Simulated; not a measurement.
# BH₃S (triplet): from Hartree-Fock to the top rungs at distance B1–H4 along a hydrogen transfer = 1.110 Å, cc-pVDZ, part 2 of 2

Gaussian basis; cc-pVDZ, core rule «outside noble gas», up to 6 orbitals frozen. The steps go on from the part before.

## Step 8: CCSDT(Q) on UHF

The input, in.yaml:

```yaml
crystal:
  periodic: [false, false, false]
  atoms:
    - {symbol: B, position_ang: [-2.268574, 0.000000, 0.000000]}
    - {symbol: H, position_ang: [-2.865307, 1.033571, 0.000000]}
    - {symbol: H, position_ang: [-2.865307, -1.033571, 0.000000]}
    - {symbol: H, position_ang: [-1.158574, 0.000000, 0.000000]}
    - {symbol: S, position_ang: [0.981426, 0.000000, 0.000000]}
basis:
  gaussian: {orbitals: cc-pVDZ}
magnetization: {spin_polarized: true, initial_magnetization: 2}
correlation: {method: ccsdt_q, electrons: outside_noble_gas}
```

On the command line:

```
$ dft run in.yaml --threads 1 --pin off --events-out ev --progress --plain --max-ram 2393MiB
```

What it wrote:

```text
Functional definition: HF
  name "HF"
  cite "Fock, Z. Phys. 61, 126 (1930) doi:10.1007/BF01340294"
  parent pbe
  exchange = exact_x
  correlation = 0
870 factors; integrals over basis functions are off by at most 2.2e-7 eV
mean field evaluation 1: about -11532.9682 eV, gradient 9.1e0 eV
mean field evaluation 2: about -11532.9938 eV, gradient 9.1e0 eV
mean field evaluation 4: about -11534.1019 eV, gradient 7.5e-1 eV
mean field evaluation 8: about -11534.1158 eV, gradient 3.6e-4 eV
mean field evaluation 16: about -11534.0675 eV, gradient 7.4e-1 eV
mean field evaluation 32: about -11533.4570 eV, gradient 7.7e0 eV
mean field evaluation 64: about -11534.1038 eV, gradient 2.4e-1 eV
mean field evaluation 96: about -11534.0959 eV, gradient 1.0e-1 eV
mean field evaluation 128: about -11534.1157 eV, gradient 8.9e-3 eV
mean field evaluation 160: about -11534.0961 eV, gradient 1.1e-6 eV
mean field evaluation 192: about -11532.9956 eV, gradient 9.1e0 eV
mean field evaluation 224: about -11534.1141 eV, gradient 3.0e-1 eV
mean field evaluation 256: about -11528.7891 eV, gradient 1.1e-3 eV
mean field evaluation 288: about -11534.0961 eV, gradient 3.8e-6 eV
mean field -11534.11576335 eV, -423.8709361985 hartree, gradient 4.0e-6 eV, S^2 2.008195; 14 other end points of the search recorded, 0 dependent functions left out
determinant -11534.11576335 eV, -423.8709361985 hartree, with singles and doubles -11540.16581402 eV, -424.0932714599 hartree
determinant -11534.09605887 eV, -423.8702120723 hartree, with singles and doubles -11540.14719587 eV, -424.0925872555 hartree
determinant -11533.70805416 eV, -423.8559531623 hartree, with singles and doubles -11539.76623915 eV, -424.0785873541 hartree
determinant -11534.11576335 eV, -423.8709361985 hartree, with singles and doubles -11540.16572988 eV, -424.0932683677 hartree
determinant -11534.09605887 eV, -423.8702120723 hartree, with singles and doubles -11540.14710791 eV, -424.0925840232 hartree
determinant -11533.70805416 eV, -423.8559531623 hartree, with singles and doubles -11539.76618553 eV, -424.0785853838 hartree
6 core orbitals not correlated: weight in the atoms' cores, before any rotation towards them, 1.000 or more for the frozen orbitals, at most 0.000 for the correlated occupied ones
reference -11534.11576335 eV, -423.8709361985 hartree; 7, 5 occupied and 34, 36 virtual orbitals, 870 factors
second order -4.89974714 eV of doubles, -0.00000000 eV of singles
cycle   1  -5.77372072 eV  change   -8.7e-1 eV  update   6.3e-2
cycle   2  -6.12647380 eV  change   -3.5e-1 eV  update   2.3e-2
cycle   3  -6.14852654 eV  change   -2.2e-2 eV  update   6.5e-3
cycle   4  -6.15222043 eV  change   -3.7e-3 eV  update   3.1e-3
cycle   5  -6.15220625 eV  change    1.4e-5 eV  update   1.9e-3
cycle   6  -6.15191969 eV  change    2.9e-4 eV  update   1.1e-3
cycle   7  -6.15200120 eV  change   -8.2e-5 eV  update   5.6e-4
cycle   8  -6.15227830 eV  change   -2.8e-4 eV  update   3.0e-4
cycle   9  -6.15227248 eV  change    5.8e-6 eV  update   1.5e-4
cycle  10  -6.15218102 eV  change    9.1e-5 eV  update   6.8e-5
cycle  11  -6.15217660 eV  change    4.4e-6 eV  update   3.2e-5
cycle  12  -6.15220397 eV  change   -2.7e-5 eV  update   1.6e-5
cycle  13  -6.15221736 eV  change   -1.3e-5 eV  update   9.8e-6
cycle  14  -6.15222363 eV  change   -6.3e-6 eV  update   5.7e-6
cycle  15  -6.15222221 eV  change    1.4e-6 eV  update   3.3e-6
cycle  16  -6.15222104 eV  change    1.2e-6 eV  update   2.3e-6
cycle  17  -6.15222047 eV  change    5.8e-7 eV  update   1.2e-6
perturbative correction -0.00442739 eV, -0.0001627036 hartree
Total energy: -11540.27241120 eV, -424.0971888341 hartree
```

Run time: 50 s. Hardware: 1 thread of Arm Neoverse V1, shared host; peak memory 0.57 GiB.

From the report: ⟨S²⟩ of the determinant 2.008 (pure triplet: 2.00); correlation -6.1566 eV; T1 0.008; largest double amplitude 0.04.

## Step 9: CASSCF and MRCISD+Q, 4 electrons in 4 orbitals

Changes to in.yaml since step 8:

```diff
@@ -10,3 +10,3 @@
   gaussian: {orbitals: cc-pVDZ}
-magnetization: {spin_polarized: true, initial_magnetization: 2}
-correlation: {method: ccsdt_q, electrons: outside_noble_gas}
+magnetization: {spin_polarized: false, initial_magnetization: 2}
+correlation: {method: fic_mrcisd_q, electrons: outside_noble_gas, active_space: {window: {electrons: 4, orbitals: 4}}}
```

Launched as before.

What it wrote:

```text
Functional definition: HF
  name "HF"
  cite "Fock, Z. Phys. 61, 126 (1930) doi:10.1007/BF01340294"
  parent pbe
  exchange = exact_x
  correlation = 0
451 factors; integrals over basis functions are off by at most 1.3e-3 eV
mean field evaluation 1: about -11532.7607 eV, gradient 1.1e1 eV
mean field evaluation 2: about -11532.7850 eV, gradient 1.1e1 eV
mean field evaluation 4: about -11533.9918 eV, gradient 8.5e-1 eV
mean field evaluation 8: about -11533.9986 eV, gradient 1.9e-1 eV
mean field evaluation 16: about -11533.9796 eV, gradient 4.3e-2 eV
mean field evaluation 32: about -11533.9812 eV, gradient 1.9e-1 eV
mean field evaluation 64: about -11533.9359 eV, gradient 2.4e0 eV
mean field evaluation 96: about -11533.9989 eV, gradient 9.6e-2 eV
mean field evaluation 128: about -11533.9632 eV, gradient 1.3e0 eV
mean field -11533.99894338 eV, -423.8666431441 hartree, gradient 5.9e-6 eV, S^2 2.000000; 13 other end points of the search recorded, 0 dependent functions left out
reference -11533.99894338 eV, -423.8666431441 hartree; 13, 11 occupied and 34, 36 virtual orbitals, 451 factors
state -11534.35676057 eV, -423.8797926831 hartree
contracted CI cycle   1: correlation 0.00000000 eV, 0.0000000000 hartree, residual 1.86e1 eV
contracted CI cycle   2: correlation -5.30375638 eV, -0.1949094519 hartree, residual 2.45e0 eV
contracted CI cycle   3: correlation -5.40476026 eV, -0.1986212759 hartree, residual 5.54e-1 eV
contracted CI cycle   4: correlation -5.40986908 eV, -0.1988090217 hartree, residual 1.45e-1 eV
contracted CI cycle   5: correlation -5.41030127 eV, -0.1988249044 hartree, residual 4.50e-2 eV
contracted CI cycle   6: correlation -5.41034593 eV, -0.1988265457 hartree, residual 1.63e-2 eV
contracted CI cycle   7: correlation -5.41035182 eV, -0.1988267623 hartree, residual 5.99e-3 eV
contracted CI cycle   8: correlation -5.41035257 eV, -0.1988267899 hartree, residual 2.20e-3 eV
contracted CI cycle   9: correlation -5.41035267 eV, -0.1988267933 hartree, residual 7.84e-4 eV
state -11534.35676057 eV, -423.8797926831 hartree; corrected -11540.27679367 eV, -424.0973498867 hartree
state -11534.31518516 eV, -423.8782648151 hartree
contracted CI cycle   1: correlation 0.00000000 eV, 0.0000000000 hartree, residual 1.86e1 eV
contracted CI cycle   2: correlation -5.33049340 eV, -0.1958920191 hartree, residual 2.52e0 eV
contracted CI cycle   3: correlation -5.43466313 eV, -0.1997201864 hartree, residual 5.57e-1 eV
contracted CI cycle   4: correlation -5.43956330 eV, -0.1999002642 hartree, residual 1.40e-1 eV
contracted CI cycle   5: correlation -5.43990249 eV, -0.1999127291 hartree, residual 4.33e-2 eV
contracted CI cycle   6: correlation -5.43993739 eV, -0.1999140118 hartree, residual 1.62e-2 eV
contracted CI cycle   7: correlation -5.43994256 eV, -0.1999142016 hartree, residual 5.67e-3 eV
contracted CI cycle   8: correlation -5.43994316 eV, -0.1999142238 hartree, residual 1.90e-3 eV
contracted CI cycle   9: correlation -5.43994322 eV, -0.1999142261 hartree, residual 5.94e-4 eV
state -11534.31518516 eV, -423.8782648151 hartree; corrected -11540.27145492 eV, -424.0971536912 hartree
state -11534.35676057 eV, -423.8797926831 hartree; corrected -11540.27679367 eV, -424.0973498867 hartree
Total energy: -11540.27679367 eV, -424.0973498867 hartree
```

Wall time 6 s (1 thread of Arm Neoverse V1, shared host).

From the report: 36 determinants; active occupations 1.98, 1.00, 1.00, 0.02.

## Step 10: CASSCF and NEVPT2, 4 electrons in 4 orbitals

Changes to in.yaml since step 9:

```diff
@@ -11,2 +11,2 @@
 magnetization: {spin_polarized: false, initial_magnetization: 2}
-correlation: {method: fic_mrcisd_q, electrons: outside_noble_gas, active_space: {window: {electrons: 4, orbitals: 4}}}
+correlation: {method: sc_nevpt2, electrons: outside_noble_gas, active_space: {window: {electrons: 4, orbitals: 4}}}
```

Same command.

What it wrote:

```text
Functional definition: HF
  name "HF"
  cite "Fock, Z. Phys. 61, 126 (1930) doi:10.1007/BF01340294"
  parent pbe
  exchange = exact_x
  correlation = 0
451 factors; integrals over basis functions are off by at most 1.3e-3 eV
mean field evaluation 1: about -11532.7607 eV, gradient 1.1e1 eV
mean field evaluation 2: about -11532.7850 eV, gradient 1.1e1 eV
mean field evaluation 4: about -11533.9918 eV, gradient 8.5e-1 eV
mean field evaluation 8: about -11533.9986 eV, gradient 1.9e-1 eV
mean field evaluation 16: about -11533.9796 eV, gradient 4.3e-2 eV
mean field evaluation 32: about -11533.9812 eV, gradient 1.9e-1 eV
mean field evaluation 64: about -11533.9359 eV, gradient 2.4e0 eV
mean field evaluation 96: about -11533.9989 eV, gradient 9.6e-2 eV
mean field evaluation 128: about -11533.9632 eV, gradient 1.3e0 eV
mean field -11533.99894338 eV, -423.8666431441 hartree, gradient 5.9e-6 eV, S^2 2.000000; 13 other end points of the search recorded, 0 dependent functions left out
reference -11533.99894338 eV, -423.8666431441 hartree; 13, 11 occupied and 34, 36 virtual orbitals, 451 factors
state -11534.35676057 eV, -423.8797926831 hartree
state -11534.35676057 eV, -423.8797926831 hartree; corrected -11539.04563610 eV, -424.0521056806 hartree
state -11534.31518516 eV, -423.8782648151 hartree
state -11534.31518516 eV, -423.8782648151 hartree; corrected -11539.01394608 eV, -424.0509410938 hartree
state -11534.35676057 eV, -423.8797926831 hartree; corrected -11539.04563610 eV, -424.0521056806 hartree
Total energy: -11539.04563610 eV, -424.0521056806 hartree
```

Run time: 6 s. Hardware: 1 thread of Arm Neoverse V1, shared host.

From the report: 36 determinants; active occupations 1.98, 1.00, 1.00, 0.02.

## Step 11: The ladder

The yardstick is UCCSDT(Q), where the cluster series has nearly closed. Rows without a time come out of other runs: HF, MP2 and CCSD of CCSD(T), CCSDT of CCSDT(Q), CASSCF and MRCISD of the multireference runs. The times of RCCSD(T), UCCSD(T) include forces.

Differences are taken before rounding.

| method | energy from the lowest RHF (meV) | from UCCSDT(Q) (meV) | time |
| --- | --- | --- | --- |
| RHF | 0.0 | +6273.5 |  |
| UHF | -116.8 | +6156.7 |  |
| RMP2 | -5038.4 | +1235.1 |  |
| UMP2 | -5016.5 | +1256.9 |  |
| CISD | -5720.0 | +553.4 | 7 s |
| RCCSD | -6163.9 | +109.6 |  |
| UCCSD | -6166.8 | +106.7 |  |
| RCCSD(T) | -6249.9 | +23.6 | 28 s |
| UCCSD(T) | -6250.6 | +22.8 | 32 s |
| BCCD(T) | -6250.1 | +23.4 | 7 s |
| RCCSDT | -6268.6 | +4.8 |  |
| UCCSDT | -6269.0 | +4.4 |  |
| RCCSDT(Q) | -6273.2 | +0.3 | 58 s |
| UCCSDT(Q) | -6273.5 | 0 | 50 s |
| CASSCF pair | -357.8 | +5915.7 |  |
| NEVPT2 pair | -5046.7 | +1226.8 | 6 s |
| MRCISD pair | -5768.2 | +505.3 |  |
| MRCISD+Q pair | -6277.9 | -4.4 | 6 s |

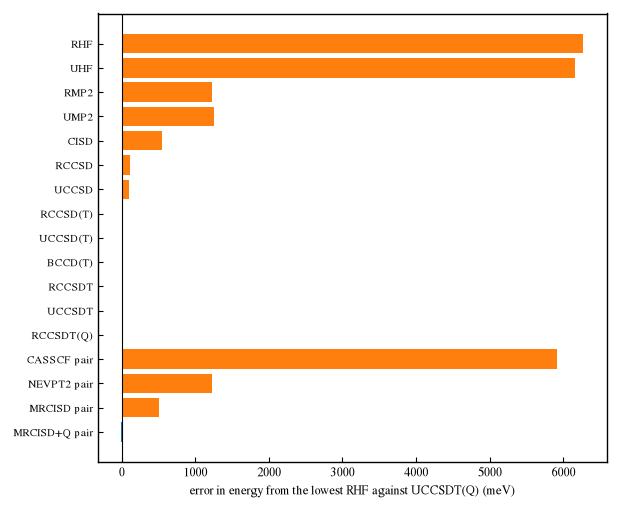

Deviations from UCCSDT(Q), method by method.

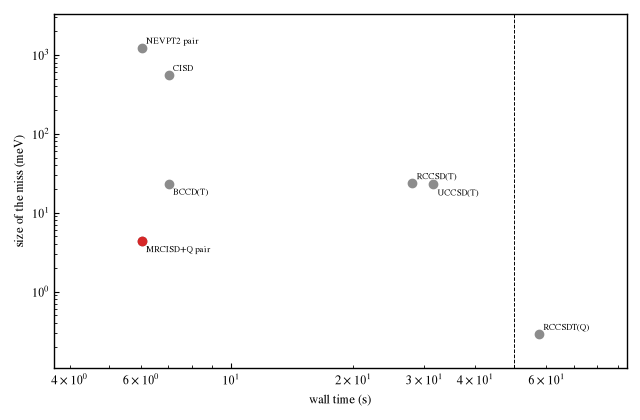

Miss against cost. Red marks the levels that no quicker level drawn beats (of those quicker than the yardstick), and the dashed line is the time of UCCSDT(Q). Times are from a shared host.

## Step 12: What came out

The summary covers parts 1 to 2.

| quantity | value |
| --- | --- |
| UCCSDT(Q) below the RHF energy | -6.2735 eV |
| RMP2 from UCCSDT(Q) | +1235.1 meV |
| UMP2 from UCCSDT(Q) | +1256.9 meV |
| RCCSD from UCCSDT(Q) | +109.6 meV |
| RCCSD(T) from UCCSDT(Q) | +23.6 meV |
| UCCSD(T) from UCCSDT(Q) | +22.8 meV |
| RCCSDT(Q) from UCCSDT(Q) | +0.3 meV |
| NEVPT2 pair from UCCSDT(Q) | +1226.8 meV |
| MRCISD+Q pair from UCCSDT(Q) | -4.4 meV |
| levels within 1 kcal/mol (43 meV) | RCCSD(T), UCCSD(T), BCCD(T), RCCSDT, UCCSDT, RCCSDT(Q), MRCISD+Q pair |
| T1 diagnostic | 0.012 |

**Reading.** RCCSD(T) lands +23.6 meV from the yardstick (0.4 % of the correlation energy). Of the multireference levels listed MRCISD+Q pair comes nearest in total energy (-4.4 meV), which doesn't show that its space is the better one. These misses are within one basis, not against nature; the frozen cores of restricted and unrestricted runs differ, which can shift their rows.

MRCISD+Q pair reaches 4.4 meV from the reference in 6 s, where UCCSDT(Q) took 50 s.
